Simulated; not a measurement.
Single-point calculation of GdCuSi (part 1 of 2)

The run: single-point calculation of GdCuSi (6 atoms in the cell). Method and program: DFT PBEsol, scalar-relativistic, plane waves, PAW, spin-polarised.

The structure derives from a Materials Project entry. Figures and captions count atoms from 1; the log counts them from 0 in places.

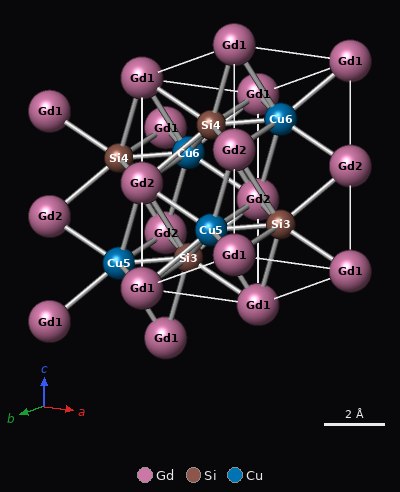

Fig. 1: The input geometry (ball-and-stick view of the cell of the calculation, repeated 1 × 2 × 1, seen at an oblique angle; atoms are numbered from 1 in the order of the input). An atom can appear more than once, as a periodic image.

## The input
```yaml
crystal:
  lattice:
    - [4.13785919, 0.0, 0.0]
    - [-2.06892959, 3.58349117, 0.0]
    - [0.0, 0.0, 7.78667496]
  atoms:
    - { symbol: Gd, position: [0.0, 0.0, 0.0], spin: 0.96 }
    - { symbol: Gd, position: [0.0, 0.0, 0.5], spin: 6.99 }
    - { symbol: Si, position: [0.66666667, 0.33333333, 0.24952822] }
    - { symbol: Si, position: [0.33333333, 0.66666667, 0.75047178] }
    - { symbol: Cu, position: [0.33333333, 0.66666667, 0.2500878] }
    - { symbol: Cu, position: [0.66666667, 0.33333333, 0.7499122] }
basis:
  ecutwfc: 420
kpoints:
  mp_grid: { grid: [6, 6, 4] }
hamiltonian:
  xc: pbesol
scf:
  occupations: { method: gaussian, width: 0.1 }
  lower_state_search: "off"
output:
  forces: true
  stress: true
  eigenvalues: true
  populations: true
  hubbard: { sites: [{ species: Gd, l: f }] }
magnetization:
  spin_polarized: true
```

Machine: 8 threads of Arm Neoverse V2, 24 GiB of memory available, shared host.

Launch command:
```bash
dft run input.yaml --threads 8 --pin off --max-ram 14336MiB --backend cpu --events-out ev --progress --plain --runs-dir out
```

## What the program printed
```
Gd: projections on atomic orbitals take those of the free atom [Kr 4d10] 4f7 5s2 5p6 5d1 6s2, of charge +0.00 (hamiltonian.pseudopotentials.projection_atoms); the dataset's partial waves leave at most 2.5e-4 of an orbital's norm unspanned inside its sphere
Engine: dft, aarch64-unknown-linux-gnu
Pseudopotentials: kind: paw
Pseudopotential: Gd, paw, valence charge 18, recommended cutoff 420 eV (normal), Gd.paw
Pseudopotential: Si, paw, valence charge 4, recommended cutoff 420 eV (normal), Si.paw
Pseudopotential: Cu, paw, valence charge 19, recommended cutoff 420 eV (normal), Cu.paw
Functional definition: PBEsol
  exchange = pbesol_x
  correlation = pbesol_c
Crystal: 6 atoms, lattice volume = 115.461 Å³
Basis set: ecut = 420 eV, 2223 PW (Γ), exchange–correlation on 60×60×108 points (8 copies of the dense FFT grid, shifted against one another)
Bands: 54, of which v1, the nominal top of the filled ones, is band 41 counted from 1 (40 counted from 0)
Symmetry: 12 space group operations
Space group: P-3m1 (ITA 164), of the structure as read, at distance tolerance 4.9e-5 Å
Magnetic group: BNS 164.85 (UNI 1315), of the structure as read, at distance tolerance 4.9e-5 Å
k-points: 24 of 144
Non-local potential: Gd, projectors of the file, l = 0: 3, l = 1: 2, l = 2: 2, l = 3: 3
Non-local potential: Si, projectors of the file, l = 0: 2, l = 1: 2, l = 2: 2
Non-local potential: Cu, projectors of the file, l = 0: 3, l = 1: 2, l = 2: 3, l = 3: 1
PAW form: soft (Blöchl's): semilocal exchange-correlation on the pseudo side does not see the compensation charge
PAW frozen core: Gd, regenerated for the run's functional, and the local potential with it (the file was generated under x = pbe(κ = 0.804, μ = 0.2195149727645171), c = pbe(β = 0.06672455060314922))
PAW frozen core: Si, regenerated for the run's functional, and the local potential with it (the file was generated under x = pbe(κ = 0.804, μ = 0.2195149727645171), c = pbe(β = 0.06672455060314922))
PAW frozen core: Cu, regenerated for the run's functional, and the local potential with it (the file was generated under x = pbe(κ = 0.804, μ = 0.2195149727645171), c = pbe(β = 0.06672455060314922))
PAW one-centre angular grid: Gd, 590 points (default); XC on 64 Gauss nodes
PAW one-centre angular grid: Si, 110 points (default); XC on 64 Gauss nodes
PAW one-centre angular grid: Cu, 590 points (default); XC on 64 Gauss nodes
Initial density: superposition of atomic densities (chi_scale 0.1, normalization cell, long waves kept (reshape's long-wave potential 0.00 eV rms))
Starting moments: Σ|m| = 7.95 μB on 2 of 6 sites
Initial wavefunctions: pseudopotential atomic-orbital guess
Functional: x = pbesol(κ = 0.804, μ = 0.12345679012345678), c = pbesol(β = 0.046)
SCF iter   1: F=—  HF=-32920.038393 eV  |F-HF|=—  |Δ(HF+E_count)|=         —  Δρ=7.53e-1 (↑6.36e-1 ↓7.53e-1)  dr2=2.16e3  dr2_m=1.95e1  M=1.889 μB ∫|m|=1.950 μB  β_m=0.03  ethr=3.10e-3  ⟨swp⟩=6.2  Hψ=9545  notcnv=0
Mixer restart at iter 1: flushing history
preconditioner: auto → Kerker (q_TF=auto, 2.577 Å⁻¹)  [metal: Δε(μ)=0.013 eV  Ē_g=8.165 eV  σ=0.100 eV  W_gap=0.07  n_scr=36 (ndim 8)  ℏωp=27.2 eV  f_vac=0.000  D(μ)=7.41/eV (n_scr^D=68)]
spin=Collinear: Kerker preconditioning applied to the charge; magnetization (m = ρ↑ − ρ↓) channel mixes plain (no charge-response kernel on spin).
SCF iter   2: F=—  HF=-32882.372287 eV  |F-HF|=—  |Δ(HF+E_count)|=    3.77e1  Δρ=3.30e-1 (↑3.30e-1 ↓2.95e-1)  dr2=2.56e2  dr2_m=3.86e1  M=11.187 μB ∫|m|=11.382 μB  β_m=0.12  ethr=3.10e-3  ⟨swp⟩=4.6  Hψ=6366  notcnv=0  defer=184
Mixer restart at iter 2: flushing history
SCF iter   3: F=—  HF=-32878.111354 eV  |F-HF|=—  |Δ(HF+E_count)|=    4.26e0  Δρ=3.07e-1 (↑1.58e-1 ↓3.07e-1)  dr2=7.52e1  dr2_m=4.34e1  M=12.486 μB ∫|m|=12.598 μB  β_m=0.19  ethr=3.10e-3  ⟨swp⟩=3.3  Hψ=4615  notcnv=0  defer=142
Mixer restart at iter 3: flushing history
SCF iter   4: F=—  HF=-32875.029436 eV  |F-HF|=—  |Δ(HF+E_count)|=    3.08e0  Δρ=2.19e-1 (↑2.19e-1 ↓2.19e-1)  dr2=3.91e1  dr2_m=4.13e1  M=13.260 μB ∫|m|=13.340 μB  β_m=0.26  ethr=3.10e-3  ⟨swp⟩=3.5  Hψ=4766  notcnv=0  defer=118
Mixer restart at iter 4: flushing history
SCF iter   5: F=—  HF=-32873.137848 eV  |F-HF|=—  |Δ(HF+E_count)|=    1.89e0  Δρ=2.16e-1 (↑1.55e-1 ↓2.16e-1)  dr2=1.13e1  dr2_m=3.45e1  M=14.141 μB ∫|m|=14.273 μB  β_m=0.45  ethr=3.10e-3  ⟨swp⟩=2.5  Hψ=4717  notcnv=0  defer=129
Mixer restart at iter 5: flushing history
SCF iter   6: F=—  HF=-32870.683214 eV  |F-HF|=—  |Δ(HF+E_count)|=    2.45e0  Δρ=1.13e-1 (↑9.82e-2 ↓1.13e-1)  dr2=4.74e0  dr2_m=1.09e1  M=13.910 μB ∫|m|=14.014 μB  β_m=0.85  ethr=3.10e-3  ⟨swp⟩=3.0  Hψ=4989  notcnv=0  defer=132
Mixer restart at iter 6: flushing history
SCF iter   7: F=—  HF=-32869.386981 eV  |F-HF|=—  |Δ(HF+E_count)|=    1.30e0  Δρ=5.07e-2 (↑2.17e-2 ↓5.07e-2)  dr2=1.98e0  dr2_m=1.17e0  M=14.149 μB ∫|m|=14.307 μB  β_m=0.30  ethr=3.10e-3  ⟨swp⟩=2.4  Hψ=4712  notcnv=0  defer=129
SCF iter   8: F=—  HF=-32875.185738 eV  |F-HF|=—  |Δ(HF+E_count)|=    5.80e0  Δρ=2.52e-2 (↑2.19e-2 ↓2.52e-2)  dr2=9.54e-1  dr2_m=4.16e-1  M=14.098 μB ∫|m|=14.205 μB  β_m=1.00  ethr=2.41e-3  ⟨swp⟩=2.8  Hψ=4403  notcnv=0  defer=134
SCF iter   9: F=—  HF=-32877.107523 eV  |F-HF|=—  |Δ(HF+E_count)|=    1.92e0  Δρ=1.13e-2 (↑7.81e-3 ↓1.13e-2)  dr2=1.65e-1  dr2_m=4.69e-2  M=14.144 μB ∫|m|=14.294 μB  β_m=0.30  ethr=1.16e-3  ⟨swp⟩=2.7  Hψ=4487  notcnv=0  defer=129
SCF iter  10: F=—  HF=-32878.863806 eV  |F-HF|=—  |Δ(HF+E_count)|=    1.76e0  Δρ=1.22e-2 (↑6.99e-3 ↓1.22e-2)  dr2=2.39e-1  dr2_m=3.91e-2  M=14.152 μB ∫|m|=14.329 μB  β_m=0.30  ethr=2.01e-4  ⟨swp⟩=2.6  Hψ=5043  notcnv=0  defer=120
SCF iter  11: F=—  HF=-32879.739478 eV  |F-HF|=—  |Δ(HF+E_count)|=   8.76e-1  Δρ=7.84e-3 (↑3.45e-3 ↓7.84e-3)  dr2=1.01e-1  dr2_m=2.03e-2  M=14.159 μB ∫|m|=14.342 μB  β_m=0.30  ethr=2.01e-4  ⟨swp⟩=2.7  Hψ=5085  notcnv=0  defer=120
SCF iter  12: F=—  HF=-32880.130984 eV  |F-HF|=—  |Δ(HF+E_count)|=   3.92e-1  Δρ=4.15e-3 (↑2.67e-3 ↓4.15e-3)  dr2=1.48e-2  dr2_m=7.71e-3  M=14.159 μB ∫|m|=14.333 μB  β_m=0.30  ethr=1.23e-4  ⟨swp⟩=2.1  Hψ=4051  notcnv=0  defer=120
Mixer restart at iter 12: flushing history
spin-set hold released at iteration 12 (site moments contracting): the magnetisation degrees of freedom join the quasi-Newton model from the next iteration; the mixer history was flushed
SCF iter  13: F=—  HF=-32880.341273 eV  |F-HF|=—  |Δ(HF+E_count)|=   2.10e-1  Δρ=2.61e-3 (↑2.03e-3 ↓2.61e-3)  dr2=4.84e-3  dr2_m=3.85e-3  M=14.160 μB ∫|m|=14.337 μB  β_m=0.65  ethr=1.80e-5  ⟨swp⟩=2.0  Hψ=4733  notcnv=0  defer=120
SCF iter  14: F=—  HF=-32880.566757 eV  |F-HF|=—  |Δ(HF+E_count)|=   2.25e-1  Δρ=3.47e-3 (↑2.67e-3 ↓3.47e-3)  dr2=4.14e-2  dr2_m=6.40e-4  M=14.167 μB ∫|m|=14.362 μB  β_m=0.50  ethr=5.90e-6  ⟨swp⟩=2.6  Hψ=5006  notcnv=0  defer=120
SCF iter  15: F=—  HF=-32880.556489 eV  |F-HF|=—  |Δ(HF+E_count)|=   1.03e-2  Δρ=8.03e-4 (↑4.51e-4 ↓8.03e-4)  dr2=1.85e-3  dr2_m=8.53e-5  M=14.165 μB ∫|m|=14.359 μB  β_m=0.58  ethr=5.90e-6  ⟨swp⟩=2.2  Hψ=5125  notcnv=0  defer=120
SCF iter  16: F=—  HF=-32880.556370 eV  |F-HF|=—  |Δ(HF+E_count)|=   1.19e-4  Δρ=7.87e-4 (↑7.20e-4 ↓7.87e-4)  dr2=1.73e-3  dr2_m=1.25e-5  M=14.165 μB ∫|m|=14.356 μB  β_m=0.51  ethr=2.26e-6  ⟨swp⟩=2.0  Hψ=4352  notcnv=0  defer=120
SCF iter  17: F=—  HF=-32880.555999 eV  |F-HF|=—  |Δ(HF+E_count)|=   3.71e-4  Δρ=2.72e-4 (↑2.60e-4 ↓2.72e-4)  dr2=2.74e-4  dr2_m=4.24e-6  M=14.165 μB ∫|m|=14.358 μB  β_m=0.54  ethr=2.11e-6  ⟨swp⟩=2.0  Hψ=3582  notcnv=0  defer=120
SCF iter  18: F=—  HF=-32880.555973 eV  |F-HF|=—  |Δ(HF+E_count)|=   2.63e-5  Δρ=1.55e-4 (↑1.55e-4 ↓1.50e-4)  dr2=9.45e-5  dr2_m=1.35e-6  M=14.165 μB ∫|m|=14.359 μB  β_m=0.65  ethr=3.34e-7  ⟨swp⟩=2.1  Hψ=3451  notcnv=0  defer=120
SCF iter  19: F=—  HF=-32880.555981 eV  |F-HF|=—  |Δ(HF+E_count)|=   7.94e-6  Δρ=1.13e-4 (↑1.05e-4 ↓1.13e-4)  dr2=3.32e-5  dr2_m=1.04e-6  M=14.164 μB ∫|m|=14.358 μB  β_m=0.60  ethr=1.15e-7  ⟨swp⟩=2.2  Hψ=3689  notcnv=0  defer=122
SCF iter  20: F=—  HF=-32880.555976 eV  |F-HF|=—  |Δ(HF+E_count)|=   4.67e-6  Δρ=3.17e-5 (↑2.18e-5 ↓3.17e-5)  dr2=2.07e-6  dr2_m=9.90e-8  M=14.164 μB ∫|m|=14.358 μB  β_m=0.80  ethr=4.04e-8  ⟨swp⟩=2.0  Hψ=3666  notcnv=0  defer=122
SCF iter  21: F=—  HF=-32880.555976 eV  |F-HF|=—  |Δ(HF+E_count)|=   1.96e-8  Δρ=4.82e-6 (↑4.72e-6 ↓4.82e-6)  dr2=1.09e-7  dr2_m=8.40e-10  M=14.164 μB ∫|m|=14.358 μB  β_m=0.82  ethr=2.52e-9  ⟨swp⟩=2.4  Hψ=4114  notcnv=0  defer=122
SCF iter  22: F=-32880.555976 eV  HF=-32880.555976 eV  |F-HF|=9.63e-9  |Δ(HF+E_count)|=   1.94e-8  Δρ=2.74e-6 (↑1.88e-6 ↓2.74e-6)  dr2=2.10e-8  dr2_m=5.97e-10  M=14.164 μB ∫|m|=14.358 μB  ethr=1.22e-10  ⟨swp⟩=11.4  Hψ=11910  notcnv=0
SCF 1 converged in 22 iterations: F = -32880.555976 eV  dr2 = 2.10e-8
  greatest PAW one-centre occupation: 1.000 electrons in one spin orbital (limit 2), on the Cu atom at site 5 (counted from 0), in its partial waves of l = 0
```

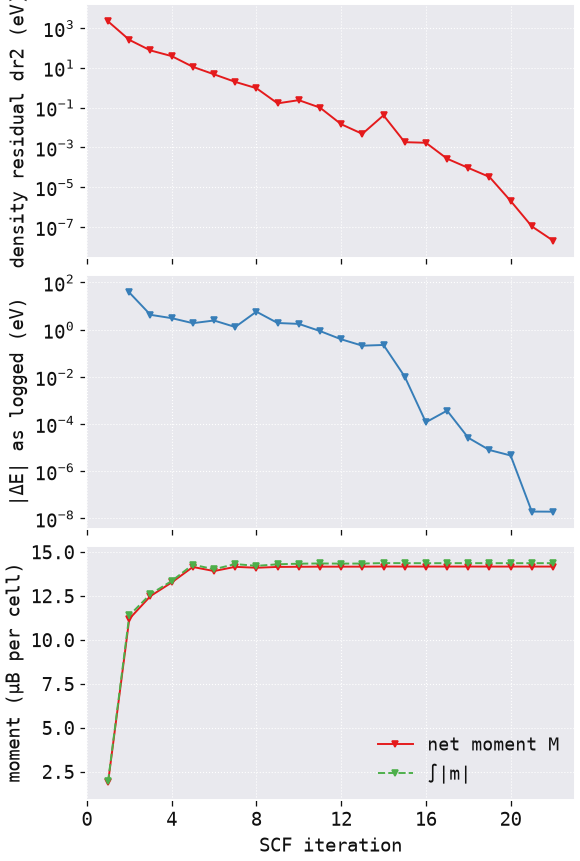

Fig. 2: Convergence of the self-consistent field: density residual dr2, size of the energy change and magnetic moment against the SCF iteration. The residual comes down, with one marked jump up, by a factor of about 9, at step 14. The net moment goes from 1.9 to 14.2 μB per cell.

Cost: the PBEsol single point behind this (6 atoms in its input) took 5 s (wall time) on 8 threads of Arm Neoverse V2. The machine was shared, and the program was a development build.
